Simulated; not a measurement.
# CsFe2As2 (I4/mmm): from the first guess to the electronic structure, part 2 of 2

Aim: bring CsFe2As2 (I4/mmm) to zero pressure, then compute its bands, density of states and charges.

DFT PBE, scalar-relativistic, plane waves, PAW. Earlier steps stand in the parts before. Spin polarisation is switched off on purpose; where the compound carries moments, volume, stiffness and gap are then not the real material's.

### 4 Bands and density of states at the final cell

Contents of input.yaml:

```yaml
crystal:
  lattice:
    - [-1.9079576623, 1.9079576623, 7.6380609396]
    - [1.9079576623, -1.9079576623, 7.6380609396]
    - [1.9079576623, 1.9079576623, -7.6380609396]
  atoms:
    - { symbol: Cs, position: [0.0, 0.0, 0.0] }
    - { symbol: Fe, position: [0.75, 0.25, 0.5] }
    - { symbol: Fe, position: [0.25, 0.75, 0.5] }
    - { symbol: As, position: [0.3370146955, 0.3370146955, 0.0] }
    - { symbol: As, position: [0.6629853045, 0.6629853045, 0.0] }
basis:
  ecutwfc: 420
  ecutrho_ratio: 4
kpoints:
  mp_grid: { grid: [14, 14, 14] }
  band_path:
    path:
      - [[0.0, 0.0, 0.0], [0.0, 0.0, 0.5], [0.25, 0.25, 0.25], [0.0, 0.5, 0.0], [0.0, 0.0, 0.0], [0.5, 0.5, -0.5], [0.26559952, 0.73440048, -0.26559952]]
      - [[-0.26559952, 0.26559952, 0.26559952], [0.0, 0.0, 0.0]]
      - [[0.0, 0.0, 0.5], [-0.03119904, 0.03119904, 0.5]]
      - [[0.5, 0.5, -0.03119904], [0.5, 0.5, -0.5]]
    npoints: 14
hamiltonian:
  xc: pbe
scf:
  occupations: { method: gaussian, width: 0.05 }
  n_extra_bands: 21
output:
  forces: true
  stress: true
  eigenvalues: true
  populations: true
  dos: { projected: true, de: 0.02, nscf_kmesh: { grid: [21, 21, 21] } }
  bader: true
```

Started as:

```
dft run input.yaml --threads 1 --pin off --max-ram 2560MiB --backend cpu --events-out ev --progress --plain --runs-dir out
```

Standard output:

```text
Warning: RAYON_NUM_THREADS=1 ignored (pool sized by the plan → 1); use --threads N
basis.fft_grid_basis auto: the FFT boxes are laid along the combinations [[1, 0, 1], [0, 1, 1], [0, 0, 1]] of the cell's own vectors, 3.816, 3.816 and 8.101 Å long. The dense box has 27×27×60 points. Along the cell's own vectors, as sized, it would have 60×60×60, 4.94 times as many. Of the 16 symmetry operations that the crystal satisfies within crystal.symmetry.tolerance (time reversal apart; of a slab, those that keep its plane) the dense box along the cell's own vectors carries 16, and the one as laid loses 12 of those. basis.fft_grid_basis: typed keeps the cell's own vectors: state it where this run's energies or levels are differenced outside the engine with another run's, or held beside a run that keeps those vectors.
scf.n_extra_bands = 21 over 36 filled bands (N_el = 71.0): the run solves 57 bands
Engine: dft, x86_64-unknown-linux-gnu
Pseudopotentials: kind: paw
Pseudopotential: Cs, paw, valence charge 9, recommended cutoff 420 eV (normal), Cs.paw
Pseudopotential: Fe, paw, valence charge 16, recommended cutoff 420 eV (normal), Fe.paw
Pseudopotential: As, paw, valence charge 15, recommended cutoff 420 eV (normal), As.paw
Functional definition: PBE
  parameter kappa = 0.804
  parameter beta = 0.06672455060314922
  exchange = pbe_x(kappa = kappa, mu = beta*pi^2/3)
  correlation = pbe_c(beta = beta)
Crystal: 5 atoms, lattice volume = 111.219 Å³
Basis set: ecut = 420 eV, 2205 PW (Γ), FFT grids on a1+a3, a2+a3, a3, exchange–correlation on 54×54×120 points (8 copies of the dense FFT grid, shifted against one another)
Bands: 57, of which v1, the nominal top of the filled ones, is band 36 counted from 1 (35 counted from 0)
Symmetry: 16 space group operations
Space group: I4/mmm (ITA 139), of the structure as read, at distance tolerance 4.8e-5 Å
k-points: 244 of 2744
Non-local potential: Cs, projectors of the file, l = 0: 3, l = 1: 2, l = 2: 2, l = 3: 2
Non-local potential: Fe, projectors of the file, l = 0: 3, l = 1: 2, l = 2: 3, l = 3: 1
Non-local potential: As, projectors of the file, l = 0: 2, l = 1: 2, l = 2: 3, l = 3: 1
PAW form: soft (Blöchl's): semilocal exchange-correlation on the pseudo side does not see the compensation charge
PAW one-centre angular grid: Cs, 194 points (default); XC on 64 Gauss nodes
PAW one-centre angular grid: Fe, 590 points (default); XC on 64 Gauss nodes
PAW one-centre angular grid: As, 590 points (default); XC on 64 Gauss nodes
Initial density: superposition of atomic densities (neutral atoms: chi_scale 0, normalization atom), corrected by the library's trained network
Initial wavefunctions: pseudopotential atomic-orbital guess
Functional: x = pbe(κ = 0.804, μ = 0.2195149727645171), c = pbe(β = 0.06672455060314922)
SCF iter   1: F=—  HF=-24345.303011 eV  |F-HF|=—  |Δ(HF+E_count)|=         —  Δρ=1.04e-2  dr2=1.51e-1  ethr=1.77e-3  ⟨swp⟩=5.7  Hψ=56039  notcnv=0  defer=1884
preconditioner: auto → LDOS  [metal: Δε(μ)=0.005 eV  Ē_g=11.221 eV  σ=0.050 eV  W_gap=0.06  n_scr=34 (ndim 8)  ℏωp=20.2 eV  f_vac=0.025  D(μ)=5.91/eV (n_scr^D=50)  β→1.0]
SCF iter   2: F=—  HF=-24345.311419 eV  |F-HF|=—  |Δ(HF+E_count)|=   8.41e-3  Δρ=1.43e-2  dr2=2.46e-1  ethr=2.13e-4  ⟨swp⟩=2.0  Hψ=18580  notcnv=0  defer=3895
SCF iter   3: F=—  HF=-24345.290798 eV  |F-HF|=—  |Δ(HF+E_count)|=   2.06e-2  Δρ=2.04e-3  dr2=4.39e-3  ethr=2.13e-4  ⟨swp⟩=2.0  Hψ=12688  notcnv=0  defer=3895
SCF iter   4: F=—  HF=-24345.290683 eV  |F-HF|=—  |Δ(HF+E_count)|=   1.15e-4  Δρ=1.27e-3  dr2=1.03e-3  ethr=6.19e-6  ⟨swp⟩=2.0  Hψ=11174  notcnv=0  defer=3895
SCF iter   5: F=—  HF=-24345.290500 eV  |F-HF|=—  |Δ(HF+E_count)|=   1.83e-4  Δρ=2.78e-4  dr2=1.02e-4  ethr=1.45e-6  ⟨swp⟩=2.0  Hψ=12660  notcnv=0  defer=3895
SCF iter   6: F=—  HF=-24345.290491 eV  |F-HF|=—  |Δ(HF+E_count)|=   8.86e-6  Δρ=3.28e-5  dr2=1.67e-6  ethr=1.44e-7  ⟨swp⟩=1.7  Hψ=10561  notcnv=0  defer=3895
SCF iter   7: F=—  HF=-24345.290507 eV  |F-HF|=—  |Δ(HF+E_count)|=   1.56e-5  Δρ=1.75e-5  dr2=2.18e-7  ethr=2.35e-9  ⟨swp⟩=2.9  Hψ=19268  notcnv=0  defer=3895
SCF iter   8: F=-24345.290507 eV  HF=-24345.290507 eV  |F-HF|=4.38e-8  |Δ(HF+E_count)|=   9.65e-9  Δρ=6.27e-6  dr2=5.70e-8  ethr=1.41e-10  ⟨swp⟩=12.1  Hψ=78704  notcnv=0
SCF 1 converged in 8 iterations: F = -24345.290507 eV  dr2 = 5.70e-8
NSCF: frozen V_eff on 130 k-points
NSCF: frozen V_eff on 726 k-points
SCF converged after 8 iterations
Free energy (F): -24345.290507 eV
Harris-Foulkes:  -24345.290507 eV  (|F-HF|=4.38e-8)
Internal energy: -24345.283040 eV  (E = F + TS)
E sigma→0 (E₀):  -24345.286773 eV
Entropy (-TS):   -0.007467 eV (-1.493 meV/atom)
Fermi energy:    10.366805 eV
--- Per-component energies (eV) ---
  E_band       = -1126.025677
  E_kinetic    = 1060.390045
  E_local      = -14475.208290  (includes V_loc(G=0)·N_el)
  E_nonlocal   = -875.549867
  E_hartree    = 6956.111679
  E_xc         = -570.986224
  E_vxc        = -592.019490  (∫ρ·V_xc dr)
  E_paw        = -11470.076671  (= ΣΔE_a)
  E_vpaw       = -155.896393  (= ΣTr[D̂ρ^β])
  E_aug_tail   = 0.001727  (compensation charges beyond the density's cutoff)
  E_ewald      = -4969.965439
  E_smearing   = -0.007467  (= −TS)
  E_closure    = -0.000000  (closes the sum)
  Σ components = -24345.290507   (vs F -24345.290507, Δ=0.00e0)
--- Forces (eV/Å), atoms counted from 1 ---
  atom   1  Cs    -0.00000000     0.00000000     0.00000000
  atom   2  Fe     0.00000000     0.00000000     0.00000000
  atom   3  Fe     0.00000000     0.00000000     0.00000000
  atom   4  As    -0.00000000    -0.00000000    -0.00447446
  atom   5  As    -0.00000000     0.00000000     0.00447446
  max |Σ_I F_I| component: 1.73e-18 eV/Å
--- Stress (GPa, compression-positive) ---
        0.004599       0.000000      -0.000000
        0.000000       0.004599       0.000000
        0.000000       0.000000      -0.027139
  P = ⅓ Tr σ = -0.0060 GPa (-0.060 kbar)
--- Band table (eV; the first three rows and the last of 244) ---
  k-point 0: bands = ["-76.0135", "-75.9912", "-42.2400", "-42.2400", "-42.1332", "-42.1332", "-41.9462", "-41.9215", "-24.6289", "-24.6258", "-24.6129", "-24.6116", "-24.6113", "-24.6113", "-24.6112", "-24.6112", "-24.5932", "-24.5931", "-12.0362", "-1.5590", "-0.6044", "1.5864", "1.7803", "1.7803", "6.0646", "6.8821", "7.4700", "7.4700", "8.1624", "8.5163", "8.5163", "10.0308", "10.0490", "10.6010", "10.9561", "10.9561", "11.3275", "12.3879", "12.8218", "13.3496", "13.8479", "13.8479", "14.3124", "15.8622", "16.2645", "16.7442", "16.7442", "17.7336", "18.9346", "20.6469", "20.7333", "20.7333", "20.8011", "20.8011", "21.0029", "21.3768", "21.9130"]
  k-point 1: bands = ["-76.0130", "-75.9917", "-42.2407", "-42.2343", "-42.1392", "-42.1327", "-41.9456", "-41.9220", "-24.6287", "-24.6257", "-24.6129", "-24.6116", "-24.6114", "-24.6113", "-24.6113", "-24.6112", "-24.5931", "-24.5930", "-12.0204", "-1.4972", "-0.5605", "1.5670", "1.6934", "1.7064", "6.1801", "6.9178", "7.3429", "7.4995", "8.2248", "8.3020", "8.4962", "10.0431", "10.0840", "10.5430", "10.7359", "10.7507", "11.4703", "12.4313", "12.8304", "13.1303", "13.7600", "13.8444", "14.9124", "16.0087", "16.3579", "16.7494", "17.1521", "18.0268", "18.2913", "19.2847", "20.1955", "20.7762", "20.8323", "21.0933", "21.1230", "21.7874", "21.9197"]
  k-point 2: bands = ["-76.0114", "-75.9932", "-42.2427", "-42.2181", "-42.1561", "-42.1312", "-41.9438", "-41.9237", "-24.6281", "-24.6255", "-24.6129", "-24.6119", "-24.6118", "-24.6118", "-24.6113", "-24.6112", "-24.5929", "-24.5928", "-11.9761", "-1.3198", "-0.4377", "1.4835", "1.5084", "1.5176", "6.4310", "7.0243", "7.0847", "7.5827", "7.7656", "8.3710", "8.4373", "10.0058", "10.1585", "10.2971", "10.3921", "10.4574", "11.6050", "12.3945", "12.5858", "12.7748", "14.0904", "14.2054", "15.5787", "15.8945", "16.6294", "17.1350", "17.5779", "17.6316", "18.1558", "18.7760", "19.2520", "20.9346", "20.9573", "21.0890", "21.7286", "21.8395", "22.0042"]
  k-point 243: bands = ["-76.0135", "-75.9912", "-42.2400", "-42.2400", "-42.1332", "-42.1332", "-41.9462", "-41.9215", "-24.6289", "-24.6258", "-24.6128", "-24.6116", "-24.6113", "-24.6113", "-24.6112", "-24.6112", "-24.5932", "-24.5930", "-12.0360", "-1.7218", "-0.2359", "1.3189", "1.7808", "1.7808", "6.4292", "6.5992", "7.4285", "7.4285", "8.1625", "8.5748", "8.5748", "10.0209", "10.5882", "10.6014", "10.6407", "11.0166", "11.0166", "11.3275", "12.9714", "13.5348", "13.5348", "14.4121", "15.5928", "15.9038", "16.2407", "17.1416", "17.8909", "17.8909", "18.4732", "18.4732", "18.9222", "19.2526", "19.9929", "21.7671", "21.7897", "21.7897", "22.7669"]
--- Löwdin populations: 5 sites ---
  site symbol       q [e]
     0     Cs      8.2164
     1     Fe     15.6661
     2     Fe     15.6661
     3     As     15.4456
     4     As     15.4456
  spilling = 0.007890 (of n_electrons = 71.000000)
--- Bader charges: 5 sites ---
  site symbol  charge [e]  shift [e]
     0     Cs      0.7002     0.0000
     1     Fe      0.2383     0.0027
     2     Fe      0.2383     0.0027
     3     As     -0.5884     0.0027
     4     As     -0.5884     0.0027
  estimated error of the sums over rays = 3.4e-4 e
```

Run time: 4.1 min. Hardware: 1 thread of Intel Xeon Platinum 8488C (Sapphire Rapids), shared host; peak memory 2.5 GiB.

In short: volume 22.244 Å³/atom, pressure -0.01 GPa, a metal on this mesh.

Levels next to the Fermi level at the named points, in eV from the Fermi level:

| point | filled | empty |
| --- | --- | --- |
| Γ | -1.85 -0.34 -0.32 | 0.23 0.59 0.59 |
| X | -1.28 -0.31 -0.09 | 0.02 0.02 1.25 |
| P | -1.33 -0.21 -0.21 | 0.02 0.02 1.33 |
| N | -0.70 -0.42 -0.36 | 1.48 1.81 2.51 |
| M | -1.79 -1.79 -0.35 | 0.22 0.23 0.27 |
| S | -0.68 -0.40 -0.39 | 1.55 1.86 2.42 |
| S0 | -0.68 -0.40 -0.39 | 1.55 1.86 2.42 |
| R | -1.23 -0.32 -0.06 | 0.01 0.04 1.26 |
| G | -1.23 -0.32 -0.06 | 0.01 0.04 1.26 |

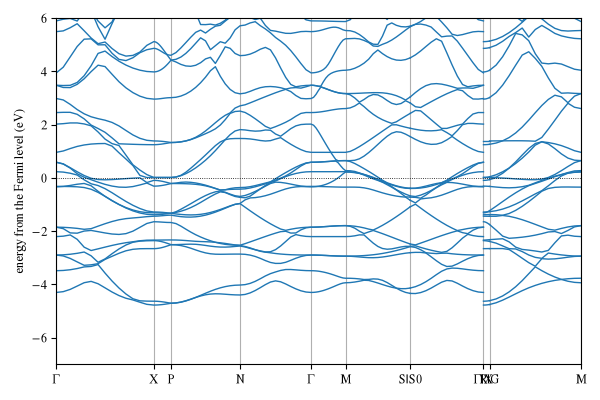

Bands along the path. Levels are joined in order of energy over 14 intervals a leg, so crossings can look like kinks. Deeper bands lie below the window.

The density of states, summed over windows 1 eV wide (Fermi level at zero):

| from | to | total | Fe 3d | As 4p |
| --- | --- | --- | --- | --- |
| -7 | -6 | 0.00 | 0.00 | 0.00 |
| -6 | -5 | 0.00 | 0.00 | 0.00 |
| -5 | -4 | 2.14 | 0.45 | 1.20 |
| -4 | -3 | 2.36 | 0.72 | 1.25 |
| -3 | -2 | 7.00 | 3.00 | 3.67 |
| -2 | -1 | 3.50 | 2.80 | 0.50 |
| -1 | 0 | 7.68 | 6.78 | 0.51 |
| 0 | 1 | 2.37 | 1.82 | 0.39 |
| 1 | 2 | 4.61 | 2.54 | 1.43 |
| 2 | 3 | 1.97 | 0.75 | 0.86 |
| 3 | 4 | 2.01 | 0.24 | 0.40 |
| 4 | 5 | 2.82 | 0.12 | 0.14 |
| 5 | 6 | 3.94 | 0.11 | 0.19 |

Below -7 eV the file holds 6.0 more states, down to its end at -10 eV.

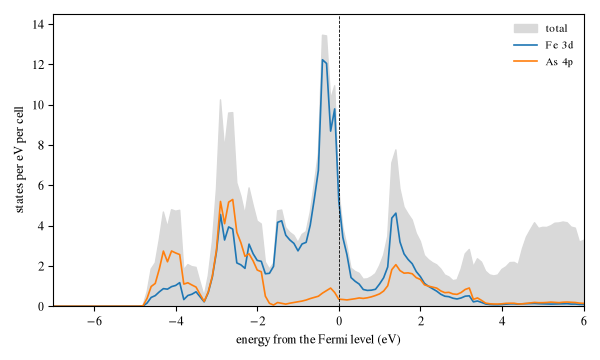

Total and projected density of states, in bins of 0.1 eV; the range shown is -7 to 6 eV.

The projection uses the shells of the potentials' files: it has no valence p orbitals on Fe, so such weight is missing from the shares.

### 5 Summary of results

What follows sums up all 2 parts. Changes of volume or cell count from the first structure of part 1.

```
                 quantity                                                                       value
              space group                                                            I4/mmm (No. 139)
        conventional cell  a = 3.816 Å, b = 3.816 Å, c = 15.276 Å, α = 90.00°, β = 90.00°, γ = 90.00°
                   volume                                                              22.244 Å³/atom
                 pressure                                                                   -0.01 GPa
                      gap                                                                none (metal)
states at the Fermi level     about 6.7 (mean within 0.5 eV; 4.6 at the level itself) per eV per cell
            Bader charges                                              Cs +0.70; Fe +0.24; As -0.59 e
```

From the first run shown, the volume went from 23.05 to 22.24 Å³/atom (-3.5 %) in one relaxation, where the pressure is zero within 0.01 GPa. There is no gap at this level of theory; the largest share of the states at the Fermi level is Fe 3d (90 % of the projected weight). The Bader partition leaves Cs most positive, at +0.70 e. Measured lattice constant a of CsFe2As2: 3.902 Å (300 K; “Quantum criticality in AFe2As2 with A = K, Rb, and Cs suppresses superconductivity”, 2015, arxiv:1510.01857). This calculation gives 3.816 Å (-2.2 %). The calculation is for 0 K without zero-point motion. Against the measured lattice constant c of CsFe2As2, 15.14 Å (300 K; “Quantum criticality in AFe2As2 with A = K, Rb, and Cs suppresses superconductivity”, 2015, arxiv:1510.01857), the calculated 15.276 Å is off by +0.9 %. Spin polarisation wasn't allowed in this run.
